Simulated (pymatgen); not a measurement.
# EuAl₂Ge₂: X-ray powder diffraction

EuAl₂Ge₂ is trigonal, space group P3̄m1 (No. 164). This is a computed pattern, not a measured one: kinematic X-ray intensities for Cu Kα radiation (1.5418 Å) from 0° to 65°, with the atoms at rest and neutral spherical atoms. Lines under 1 % of the strongest are left out.

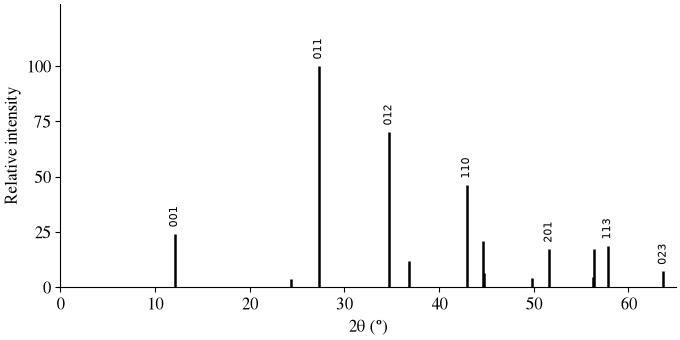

**What d belongs to the highest line, at 2θ = 27.31°?** d = λ / (2 sin θ) = 1.5418 / (2 × sin 13.655°) = 3.265 Å; the planes are (011).

**Where would the line at 34.71° stand with Mo Kα radiation (0.71073 Å)?** The spacing stays at 2.584 Å, so sin θ = 0.71073 / (2 × 2.584) = 0.1375 and 2θ = 15.8°.

**(110) stands at 42.92° and (001) at 12.09°. What are a and c of this trigonal cell?** (110) gives a = d√(4(h² + hk + k²)/3) = 2.107 × 2.000 = 4.21 Å; (001) gives c = d = 7.320 Å.

Cost of the run (pymatgen, X-ray powder pattern, EuAl2Ge2): 1.1 s of wall time on 1 thread of Intel Xeon 6975P-C (Granite Rapids), shared host.
